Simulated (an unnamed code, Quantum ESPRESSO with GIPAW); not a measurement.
# Second-order quadrupolar lines: ¹¹B in B

Boron (B) in the trigonal space group R3̄m. The magnetic shielding tensors come from a GIPAW calculation (PBEsol, Quantum ESPRESSO), after the atoms had been relaxed in the given cell. The field gradients at the nuclei come from a PBEsol calculation by the unnamed code on the same atoms. A straight line, fitted to 5 measured shifts of other solids with a scatter of 1.9 ppm, turns shielding into shift; the zero is BF₃·OEt₂. ¹¹B has spin 3/2. Drawn is its central transition under fast spinning, to second order in the quadrupolar coupling, with 0.25 ppm of broadening; dotted lines mark the isotropic shifts.

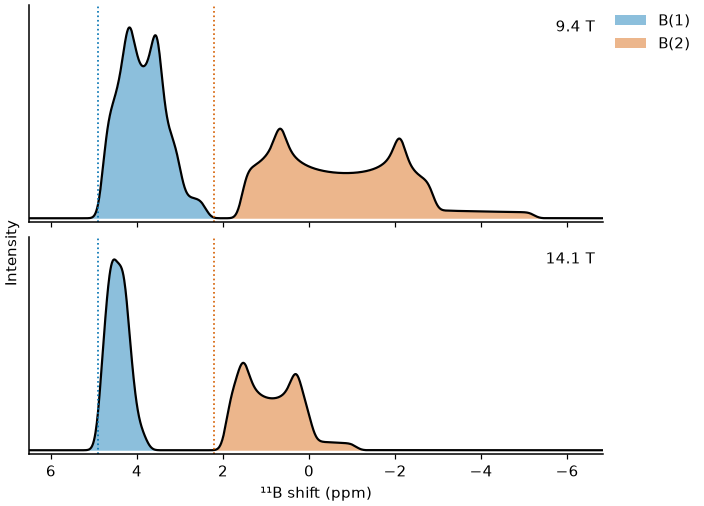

| site | neighbours | atoms in the computed cell | shift (ppm) | C_Q (MHz) | η |
| --- | --- | --- | --- | --- | --- |
| B(1) | seven B at 1.78 to 2.02 Å | 6 | 4.9 | 0.80 | 0.44 |
| B(2) | six B at 1.68 to 1.80 Å | 6 | 2.2 | 1.40 | 0.21 |

Each site gives one such line: its steps and horns come from crystallites in all orientations, not from several sites. The second-order effect pulls the line to the right of its isotropic position, the centre of gravity of B(2) by 3.0 ppm at 9.4 T and by 1.3 ppm at 14.1 T. In ppm it falls with the square of the field, so the width shrinks by the same factor, 2.2. B(2) has the larger coupling and therefore the broader line of the two.

Wall times in the study that this comes from, which may hold more runs than are used here (PBEsol, B, 12 atoms, k-mesh 5×5×5), on shared hosts:

| program | run | cutoff | hardware | wall time |
| --- | --- | --- | --- | --- |
| unnamed code | SCF and fields at the nuclei | 420 eV | 4 threads of Arm Neoverse V2 | 2 s |

Each time is that of one step. Some steps read the files of earlier runs, which need not all be listed here.

[This study's Quantum ESPRESSO runs used a patched development version (8.0dev).]
